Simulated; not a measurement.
**GeC (singlet): PBE, BLYP, r2SCAN, B97M-V, PBE0, B3LYP, wB97M-V, B2PLYP over vertical spin and charge gaps, def2-QZVPP**

How well do these functionals follow the top wave-function level for GeC (singlet) over vertical spin and charge gaps?

Method: def2-QZVPP, all electrons in the functionals, frozen cores in the correlation of double hybrids and RPA; program: unnamed code, Gaussian basis.

To be run: PBE, BLYP, r2SCAN, B97M-V, PBE0, B3LYP, wB97M-V, B2PLYP, at charge 0, singlet; charge 0, triplet; charge 1, doublet.

6 further runs of the same task are left out: 6 set aside as unsound or not needed.

## (1) What is computed

The geometry is a PBE0/def2-TZVP stationary point (not a proven minimum). No spin-orbit coupling is included. The filled d shell of Ge may be among the frozen orbitals whatever the setting's name suggests.

2 atoms, charge 0, spin multiplicity 1.

Atoms are counted from 1 here; the program's logs count them from 0.

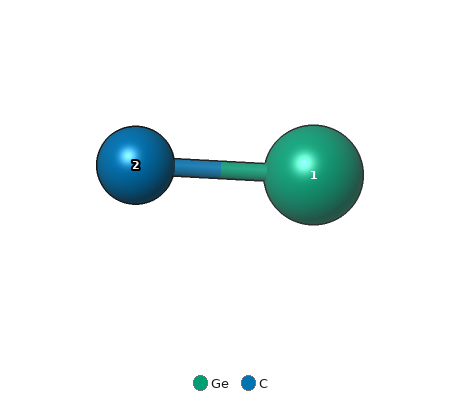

The structure; germanium teal, carbon blue; atoms are numbered from 1 in the order of the file.

No dispersion term is added; B97M-V, wB97M-V hold VV10 nonlocal correlation. B3LYP takes the VWN-RPA correlation.

The geometry shown and the zero of energy belong to the point charge 0, singlet. The yardstick, RCCSD(T), and other wave-function levels (R restricted, U unrestricted, valence and pair active spaces) come from earlier runs.

## (2) PBE, charge 0, singlet

File in.yaml:

```yaml
crystal:
  periodic: [false, false, false]
  atoms:
    - {symbol: Ge, position_ang: [0.000000, 0.000000, 0.000000]}
    - {symbol: C, position_ang: [0.000000, 0.000000, 1.912799]}
basis:
  gaussian: {orbitals: "def2-QZVPP.json"}
magnetization: {spin_polarized: true, initial_magnetization: 0}
hamiltonian: {xc: {name: PBE}}
output: {orbitals: {seedname: orbitals}}
```

On the command line:

```bash
> dft run in.yaml --threads 1 --pin off --events-out ev --progress --plain --max-ram 2393MiB
```

What it wrote:

```text
Functional definition: PBE
  name "PBE"
  cite "Perdew, Burke & Ernzerhof, Phys. Rev. Lett. 77, 3865 (1996) doi:10.1103/PhysRevLett.77.3865"
  parent pbe
  parameter kappa = 0.804
  parameter beta = 0.06672455060314922
  exchange = pbe_x(kappa = kappa, mu = beta*pi^2/3)
  correlation = pbe_c(beta = beta)
668 factors; their error is unknown
mean field evaluation 1: about -57521.1970 eV, gradient 6.0e1 eV
mean field evaluation 2: about -57405.9301 eV, gradient 1.2e2 eV
mean field evaluation 4: about -57538.4311 eV, gradient 1.7e1 eV
mean field evaluation 8: about -57539.6683 eV, gradient 8.9e0 eV
mean field evaluation 16: about -57540.2145 eV, gradient 1.2e0 eV
mean field evaluation 32: about -57541.0014 eV, gradient 4.6e-1 eV
mean field evaluation 64: about -57541.0001 eV, gradient 1.7e-1 eV
mean field evaluation 96: about -57539.9661 eV, gradient 7.4e-2 eV
mean field evaluation 128: about -57541.0070 eV, gradient 1.5e-6 eV
mean field evaluation 160: about -57540.6746 eV, gradient 7.1e0 eV
mean field evaluation 192: about -57540.1240 eV, gradient 1.2e0 eV
mean field evaluation 224: about -57541.0042 eV, gradient 3.7e-1 eV
mean field -57541.00704729 eV, -2114.5930062923 hartree, gradient 8.4e-6 eV, S^2 1.009243; 20 other end points of the search recorded, 0 dependent functions left out
reference -57541.00707644 eV, -2114.5930073637 hartree; 19, 19 occupied and 127, 127 virtual orbitals, 668 factors
Total energy: -57541.00707644 eV, -2114.5930073637 hartree
```

Wall time 48 s (1 thread of Arm Neoverse V1, shared host); peak memory 0.27 GiB.

From the report: ⟨S²⟩ of the determinant 1.009 (pure singlet: 0.00). The determinant of PBE (⟨S²⟩ 1.01) is far from a pure spin state, so its energy mixes those of several spin states; that is harmless only where they are near-degenerate.

## (3) PBE, charge 0, triplet

in.yaml, as its differences from that of step 2:

```diff
@@ -7,3 +7,3 @@
   gaussian: {orbitals: "def2-QZVPP.json"}
-magnetization: {spin_polarized: true, initial_magnetization: 0}
+magnetization: {spin_polarized: true, initial_magnetization: 2}
 hamiltonian: {xc: {name: PBE}}
```

Same command.

What it wrote:

```text
Functional definition: PBE
  name "PBE"
  cite "Perdew, Burke & Ernzerhof, Phys. Rev. Lett. 77, 3865 (1996) doi:10.1103/PhysRevLett.77.3865"
  parent pbe
  parameter kappa = 0.804
  parameter beta = 0.06672455060314922
  exchange = pbe_x(kappa = kappa, mu = beta*pi^2/3)
  correlation = pbe_c(beta = beta)
668 factors; their error is unknown
mean field evaluation 1: about -57529.4514 eV, gradient 4.6e1 eV
mean field evaluation 2: about -57431.3549 eV, gradient 1.0e2 eV
mean field evaluation 4: about -57540.5082 eV, gradient 1.2e1 eV
mean field evaluation 8: about -57541.2874 eV, gradient 1.0e-1 eV
mean field evaluation 16: about -57541.2785 eV, gradient 5.2e-4 eV
mean field evaluation 32: about -57541.0816 eV, gradient 1.8e-3 eV
mean field evaluation 64: about -57541.1858 eV, gradient 1.6e0 eV
mean field -57541.27845577 eV, -2114.6029803702 hartree, gradient 6.7e-6 eV, S^2 2.030390; 11 other end points of the search recorded, 0 dependent functions left out
reference -57541.27848553 eV, -2114.6029814637 hartree; 20, 18 occupied and 126, 128 virtual orbitals, 668 factors
Total energy: -57541.27848553 eV, -2114.6029814637 hartree
```

Wall time 17 s (1 thread of Arm Neoverse V1, shared host); peak memory 0.26 GiB.

From the report: ⟨S²⟩ of the determinant 2.030 (pure triplet: 2.00).

From charge 0, singlet: -6.3 kcal/mol.

## (4) PBE, charge 1, doublet

in.yaml, as its differences from that of step 3:

```diff
@@ -7,3 +7,4 @@
   gaussian: {orbitals: "def2-QZVPP.json"}
-magnetization: {spin_polarized: true, initial_magnetization: 2}
+total_charge: 1
+magnetization: {spin_polarized: true, initial_magnetization: 1}
 hamiltonian: {xc: {name: PBE}}
```

Launched as before.

What it wrote, cut to the lines that bear on the results:

```text
Functional definition: PBE
  name "PBE"
  cite "Perdew, Burke & Ernzerhof, Phys. Rev. Lett. 77, 3865 (1996) doi:10.1103/PhysRevLett.77.3865"
  parent pbe
[...]
668 factors; their error is unknown
[...]
mean field -57532.23240287 eV, -2114.2705440577 hartree, gradient 6.9e-6 eV, S^2 1.757695; 12 other end points of the search recorded, 0 dependent functions left out
reference -57532.23244079 eV, -2114.2705454514 hartree; 19, 18 occupied and 127, 128 virtual orbitals, 668 factors
Total energy: -57532.23244079 eV, -2114.2705454514 hartree
```

Run time: 41 s. Hardware: 1 thread of Arm Neoverse V1, shared host; peak memory 0.27 GiB.

From the report: ⟨S²⟩ of the determinant 1.758 (pure doublet: 0.75). The determinant of PBE (⟨S²⟩ 1.76) is far from a pure spin state, so its energy mixes those of several spin states; that is harmless only where they are near-degenerate.

From charge 0, singlet: +202.3 kcal/mol.

## (5) BLYP, charge 0, singlet

File in.yaml:

```yaml
crystal:
  periodic: [false, false, false]
  atoms:
    - {symbol: Ge, position_ang: [0.000000, 0.000000, 0.000000]}
    - {symbol: C, position_ang: [0.000000, 0.000000, 1.912799]}
basis:
  gaussian: {orbitals: "def2-QZVPP.json"}
magnetization: {spin_polarized: true, initial_magnetization: 0}
hamiltonian: {xc: {name: BLYP}}
```

Same command.

What it wrote, cut to the lines that bear on the results:

```text
Functional definition: BLYP
  name "BLYP"
  cite "Becke, Phys. Rev. A 38, 3098 (1988) doi:10.1103/PhysRevA.38.3098"
  cite "Lee, Yang & Parr, Phys. Rev. B 37, 785 (1988) doi:10.1103/PhysRevB.37.785"
[...]
668 factors; their error is unknown
[...]
mean field -57552.59164187 eV, -2115.0187322912 hartree, gradient 8.0e-6 eV, S^2 1.009988; 19 other end points of the search recorded, 0 dependent functions left out
reference -57552.59187168 eV, -2115.0187407365 hartree; 19, 19 occupied and 127, 127 virtual orbitals, 668 factors
Total energy: -57552.59187168 eV, -2115.0187407365 hartree
```

Wall time 51 s (1 thread of Arm Neoverse V1, shared host); peak memory 0.27 GiB.

From the report: ⟨S²⟩ of the determinant 1.010 (pure singlet: 0.00). The determinant of BLYP (⟨S²⟩ 1.01) is far from a pure spin state, so its energy mixes those of several spin states; that is harmless only where they are near-degenerate.

## (6) BLYP, charge 0, triplet

in.yaml, as its differences from that of step 5:

```diff
@@ -7,3 +7,3 @@
   gaussian: {orbitals: "def2-QZVPP.json"}
-magnetization: {spin_polarized: true, initial_magnetization: 0}
+magnetization: {spin_polarized: true, initial_magnetization: 2}
 hamiltonian: {xc: {name: BLYP}}
```

Launched as before.

What it wrote, cut to the lines that bear on the results:

```text
Functional definition: BLYP
  name "BLYP"
  cite "Becke, Phys. Rev. A 38, 3098 (1988) doi:10.1103/PhysRevA.38.3098"
  cite "Lee, Yang & Parr, Phys. Rev. B 37, 785 (1988) doi:10.1103/PhysRevB.37.785"
[...]
668 factors; their error is unknown
[...]
mean field -57552.82600650 eV, -2115.0273450324 hartree, gradient 4.8e-6 eV, S^2 2.024105; 10 other end points of the search recorded, 0 dependent functions left out
reference -57552.82623640 eV, -2115.0273534810 hartree; 20, 18 occupied and 126, 128 virtual orbitals, 668 factors
Total energy: -57552.82623640 eV, -2115.0273534810 hartree
```

Run time: 16 s. Hardware: 1 thread of Arm Neoverse V1, shared host; peak memory 0.27 GiB.

From the report: ⟨S²⟩ of the determinant 2.024 (pure triplet: 2.00).

From charge 0, singlet: -5.4 kcal/mol.

## (7) BLYP, charge 1, doublet

in.yaml, as its differences from that of step 6:

```diff
@@ -7,3 +7,4 @@
   gaussian: {orbitals: "def2-QZVPP.json"}
-magnetization: {spin_polarized: true, initial_magnetization: 2}
+total_charge: 1
+magnetization: {spin_polarized: true, initial_magnetization: 1}
 hamiltonian: {xc: {name: BLYP}}
```

Same command.

What it wrote, cut to the lines that bear on the results:

```text
Functional definition: BLYP
  name "BLYP"
  cite "Becke, Phys. Rev. A 38, 3098 (1988) doi:10.1103/PhysRevA.38.3098"
  cite "Lee, Yang & Parr, Phys. Rev. B 37, 785 (1988) doi:10.1103/PhysRevB.37.785"
[...]
668 factors; their error is unknown
[...]
mean field -57543.92955840 eV, -2114.7004065948 hartree, gradient 7.4e-6 eV, S^2 1.756039; 14 other end points of the search recorded, 0 dependent functions left out
reference -57543.92981379 eV, -2114.7004159802 hartree; 19, 18 occupied and 127, 128 virtual orbitals, 668 factors
Total energy: -57543.92981379 eV, -2114.7004159802 hartree
```

Run time: 49 s. Hardware: 1 thread of Arm Neoverse V1, shared host; peak memory 0.27 GiB.

From the report: ⟨S²⟩ of the determinant 1.756 (pure doublet: 0.75). The determinant of BLYP (⟨S²⟩ 1.76) is far from a pure spin state, so its energy mixes those of several spin states; that is harmless only where they are near-degenerate.

From charge 0, singlet: +199.8 kcal/mol.

## (8) r2SCAN, charge 0, singlet

File in.yaml:

```yaml
crystal:
  periodic: [false, false, false]
  atoms:
    - {symbol: Ge, position_ang: [0.000000, 0.000000, 0.000000]}
    - {symbol: C, position_ang: [0.000000, 0.000000, 1.912799]}
basis:
  gaussian: {orbitals: "def2-QZVPP.json"}
magnetization: {spin_polarized: true, initial_magnetization: 0}
hamiltonian: {xc: {name: r2SCAN}}
```

Launched as before.

What it wrote, cut to the lines that bear on the results:

```text
Functional definition: r2SCAN
  name "r2SCAN"
  cite "Furness, Kaplan, Ning, Perdew & Sun, J. Phys. Chem. Lett. 11, 8208 (2020) doi:10.1021/acs.jpclett.0c02405"
  cite "Furness, Kaplan, Ning, Perdew & Sun, J. Phys. Chem. Lett. 11, 9248 (2020) doi:10.1021/acs.jpclett.0c03077"
  parent r2scan
[...]
668 factors; their error is unknown
[...]
mean field -57549.83006794 eV, -2114.9172463210 hartree, gradient 2.9e-6 eV, S^2 1.042540; 17 other end points of the search recorded, 0 dependent functions left out
reference -57549.83008118 eV, -2114.9172468075 hartree; 19, 19 occupied and 127, 127 virtual orbitals, 668 factors
Total energy: -57549.83008118 eV, -2114.9172468075 hartree
```

Wall time 2.1 min (1 thread of Arm Neoverse V1, shared host); peak memory 0.31 GiB.

From the report: ⟨S²⟩ of the determinant 1.043 (pure singlet: 0.00). The determinant of r2SCAN (⟨S²⟩ 1.04) is far from a pure spin state, so its energy mixes those of several spin states; that is harmless only where they are near-degenerate.

## (9) r2SCAN, charge 0, triplet

in.yaml, as its differences from that of step 8:

```diff
@@ -7,3 +7,3 @@
   gaussian: {orbitals: "def2-QZVPP.json"}
-magnetization: {spin_polarized: true, initial_magnetization: 0}
+magnetization: {spin_polarized: true, initial_magnetization: 2}
 hamiltonian: {xc: {name: r2SCAN}}
```

Same command.

What it wrote, cut to the lines that bear on the results:

```text
Functional definition: r2SCAN
  name "r2SCAN"
  cite "Furness, Kaplan, Ning, Perdew & Sun, J. Phys. Chem. Lett. 11, 8208 (2020) doi:10.1021/acs.jpclett.0c02405"
  cite "Furness, Kaplan, Ning, Perdew & Sun, J. Phys. Chem. Lett. 11, 9248 (2020) doi:10.1021/acs.jpclett.0c03077"
  parent r2scan
[...]
668 factors; their error is unknown
[...]
mean field -57550.08763126 eV, -2114.9267115983 hartree, gradient 7.5e-6 eV, S^2 2.183644; 8 other end points of the search recorded, 0 dependent functions left out
reference -57550.08764471 eV, -2114.9267120928 hartree; 20, 18 occupied and 126, 128 virtual orbitals, 668 factors
Total energy: -57550.08764471 eV, -2114.9267120928 hartree
```

It took 32 s on 1 thread of Arm Neoverse V1, shared host; peak memory 0.28 GiB.

From the report: ⟨S²⟩ of the determinant 2.184 (pure triplet: 2.00).

From charge 0, singlet: -5.9 kcal/mol.

## (10) r2SCAN, charge 1, doublet

in.yaml, as its differences from that of step 9:

```diff
@@ -7,3 +7,4 @@
   gaussian: {orbitals: "def2-QZVPP.json"}
-magnetization: {spin_polarized: true, initial_magnetization: 2}
+total_charge: 1
+magnetization: {spin_polarized: true, initial_magnetization: 1}
 hamiltonian: {xc: {name: r2SCAN}}
```

Same command.

What it wrote, cut to the lines that bear on the results:

```text
Functional definition: r2SCAN
  name "r2SCAN"
  cite "Furness, Kaplan, Ning, Perdew & Sun, J. Phys. Chem. Lett. 11, 8208 (2020) doi:10.1021/acs.jpclett.0c02405"
  cite "Furness, Kaplan, Ning, Perdew & Sun, J. Phys. Chem. Lett. 11, 9248 (2020) doi:10.1021/acs.jpclett.0c03077"
  parent r2scan
[...]
668 factors; their error is unknown
[...]
mean field -57541.11530906 eV, -2114.5969848390 hartree, gradient 4.6e-7 eV, S^2 1.766973; 13 other end points of the search recorded, 0 dependent functions left out
reference -57541.11532392 eV, -2114.5969853853 hartree; 19, 18 occupied and 127, 128 virtual orbitals, 668 factors
Total energy: -57541.11532392 eV, -2114.5969853853 hartree
```

It took 2.8 min on 1 thread of Arm Neoverse V1, shared host; peak memory 0.31 GiB.

From the report: ⟨S²⟩ of the determinant 1.767 (pure doublet: 0.75). The determinant of r2SCAN (⟨S²⟩ 1.77) is far from a pure spin state, so its energy mixes those of several spin states; that is harmless only where they are near-degenerate.

From charge 0, singlet: +201.0 kcal/mol.

## (11) B97M-V, charge 0, singlet

File in.yaml:

```yaml
crystal:
  periodic: [false, false, false]
  atoms:
    - {symbol: Ge, position_ang: [0.000000, 0.000000, 0.000000]}
    - {symbol: C, position_ang: [0.000000, 0.000000, 1.912799]}
basis:
  gaussian: {orbitals: "def2-QZVPP.json"}
magnetization: {spin_polarized: true, initial_magnetization: 0}
hamiltonian: {xc: {name: B97M-V}}
```

The command is unchanged.

What it wrote, cut to the lines that bear on the results:

```text
Functional definition: B97M-V
  name "B97M-V"
  cite "Mardirossian & Head-Gordon, J. Chem. Phys. 142, 074111 (2015) doi:10.1063/1.4907719"
  cite "Becke, J. Chem. Phys. 107, 8554 (1997) doi:10.1063/1.475007"
  cite "Vydrov & Van Voorhis, J. Chem. Phys. 133, 244103 (2010) doi:10.1063/1.3521275"
  # Of w^i u^j: cxij and so on, Table III.
[...]
  gx(w, u) = cx00 + cx01*u + cx02*u^2 + (cx10 + cx11*u)*w
  gss(w, u) = css00 + css02*u^2 + css10*w + (css32*w^3 + css42*w^4)*u^2
  gos(w, u) = cos00 + cos01*u + cos03*u^3 + cos10*w + cos32*w^3*u^2
[...]
      + integral(e_c_pw_mod_opposite_spin*gos(b97_w_opposite, b97_u_opposite)) + vv10(b, c)
668 factors; their error is unknown
[...]
mean field -57539.90600505 eV, -2114.5525437364 hartree, gradient 5.5e-6 eV, S^2 1.014966; 21 other end points of the search recorded, 0 dependent functions left out
reference -57539.90604816 eV, -2114.5525453209 hartree; 19, 19 occupied and 127, 127 virtual orbitals, 668 factors
Total energy: -57539.90604816 eV, -2114.5525453209 hartree
```

Run time: 3 min. Hardware: 1 thread of Arm Neoverse V1, shared host; peak memory 0.36 GiB.

From the report: ⟨S²⟩ of the determinant 1.015 (pure singlet: 0.00). The determinant of B97M-V (⟨S²⟩ 1.01) is far from a pure spin state, so its energy mixes those of several spin states; that is harmless only where they are near-degenerate.

## (12) B97M-V, charge 0, triplet

in.yaml, as its differences from that of step 11:

```diff
@@ -7,3 +7,3 @@
   gaussian: {orbitals: "def2-QZVPP.json"}
-magnetization: {spin_polarized: true, initial_magnetization: 0}
+magnetization: {spin_polarized: true, initial_magnetization: 2}
 hamiltonian: {xc: {name: B97M-V}}
```

Launched as before.

What it wrote, cut to the lines that bear on the results:

```text
Functional definition: B97M-V
  name "B97M-V"
  cite "Mardirossian & Head-Gordon, J. Chem. Phys. 142, 074111 (2015) doi:10.1063/1.4907719"
  cite "Becke, J. Chem. Phys. 107, 8554 (1997) doi:10.1063/1.475007"
  cite "Vydrov & Van Voorhis, J. Chem. Phys. 133, 244103 (2010) doi:10.1063/1.3521275"
  # Of w^i u^j: cxij and so on, Table III.
[...]
  gx(w, u) = cx00 + cx01*u + cx02*u^2 + (cx10 + cx11*u)*w
  gss(w, u) = css00 + css02*u^2 + css10*w + (css32*w^3 + css42*w^4)*u^2
  gos(w, u) = cos00 + cos01*u + cos03*u^3 + cos10*w + cos32*w^3*u^2
[...]
      + integral(e_c_pw_mod_opposite_spin*gos(b97_w_opposite, b97_u_opposite)) + vv10(b, c)
668 factors; their error is unknown
[...]
mean field -57540.25374394 eV, -2114.5653229049 hartree, gradient 8.9e-6 eV, S^2 2.123167; 8 other end points of the search recorded, 0 dependent functions left out
reference -57540.25378806 eV, -2114.5653245263 hartree; 20, 18 occupied and 126, 128 virtual orbitals, 668 factors
Total energy: -57540.25378806 eV, -2114.5653245263 hartree
```

Wall time 49 s (1 thread of Arm Neoverse V1, shared host); peak memory 0.33 GiB.

From the report: ⟨S²⟩ of the determinant 2.123 (pure triplet: 2.00).

From charge 0, singlet: -8.0 kcal/mol.

## (13) B97M-V, charge 1, doublet

in.yaml, as its differences from that of step 12:

```diff
@@ -7,3 +7,4 @@
   gaussian: {orbitals: "def2-QZVPP.json"}
-magnetization: {spin_polarized: true, initial_magnetization: 2}
+total_charge: 1
+magnetization: {spin_polarized: true, initial_magnetization: 1}
 hamiltonian: {xc: {name: B97M-V}}
```

Same command.

What it wrote, cut to the lines that bear on the results:

```text
Functional definition: B97M-V
  name "B97M-V"
  cite "Mardirossian & Head-Gordon, J. Chem. Phys. 142, 074111 (2015) doi:10.1063/1.4907719"
  cite "Becke, J. Chem. Phys. 107, 8554 (1997) doi:10.1063/1.475007"
  cite "Vydrov & Van Voorhis, J. Chem. Phys. 133, 244103 (2010) doi:10.1063/1.3521275"
  # Of w^i u^j: cxij and so on, Table III.
[...]
  gx(w, u) = cx00 + cx01*u + cx02*u^2 + (cx10 + cx11*u)*w
  gss(w, u) = css00 + css02*u^2 + css10*w + (css32*w^3 + css42*w^4)*u^2
  gos(w, u) = cos00 + cos01*u + cos03*u^3 + cos10*w + cos32*w^3*u^2
[...]
      + integral(e_c_pw_mod_opposite_spin*gos(b97_w_opposite, b97_u_opposite)) + vv10(b, c)
668 factors; their error is unknown
[...]
mean field -57531.19565956 eV, -2114.2324444437 hartree, gradient 1.2e-6 eV, S^2 1.759360; 15 other end points of the search recorded, 0 dependent functions left out
reference -57531.19571377 eV, -2114.2324464358 hartree; 19, 18 occupied and 127, 128 virtual orbitals, 668 factors
Total energy: -57531.19571377 eV, -2114.2324464358 hartree
```

Wall time 2.6 min (1 thread of Arm Neoverse V1, shared host); peak memory 0.36 GiB.

From the report: ⟨S²⟩ of the determinant 1.759 (pure doublet: 0.75). The determinant of B97M-V (⟨S²⟩ 1.76) is far from a pure spin state, so its energy mixes those of several spin states; that is harmless only where they are near-degenerate.

From charge 0, singlet: +200.9 kcal/mol.

## (14) PBE0, charge 0, singlet

File in.yaml:

```yaml
crystal:
  periodic: [false, false, false]
  atoms:
    - {symbol: Ge, position_ang: [0.000000, 0.000000, 0.000000]}
    - {symbol: C, position_ang: [0.000000, 0.000000, 1.912799]}
basis:
  gaussian: {orbitals: "def2-QZVPP.json"}
magnetization: {spin_polarized: true, initial_magnetization: 0}
hamiltonian: {xc: {name: PBE0}}
output: {orbitals: {seedname: orbitals}}
```

Launched as before.

What it wrote, cut to the lines that bear on the results:

```text
Functional definition: PBE0
  name "PBE0"
  cite "Adamo & Barone, J. Chem. Phys. 110, 6158 (1999) doi:10.1063/1.478522"
  cite "Perdew, Burke & Ernzerhof, Phys. Rev. Lett. 77, 3865 (1996) doi:10.1103/PhysRevLett.77.3865"
  parent pbe
[...]
715 factors; their error is unknown
[...]
mean field -57542.11496768 eV, -2114.6337216157 hartree, gradient 8.3e-6 eV, S^2 1.025481; 23 other end points of the search recorded, 0 dependent functions left out
reference -57542.11498979 eV, -2114.6337224283 hartree; 19, 19 occupied and 127, 127 virtual orbitals, 715 factors
Total energy: -57542.11498979 eV, -2114.6337224283 hartree
```

Run time: 87 s. Hardware: 1 thread of Arm Neoverse V1, shared host; peak memory 0.37 GiB.

From the report: ⟨S²⟩ of the determinant 1.025 (pure singlet: 0.00). The determinant of PBE0 (⟨S²⟩ 1.03) is far from a pure spin state, so its energy mixes those of several spin states; that is harmless only where they are near-degenerate.

[end of part 1 of 2]
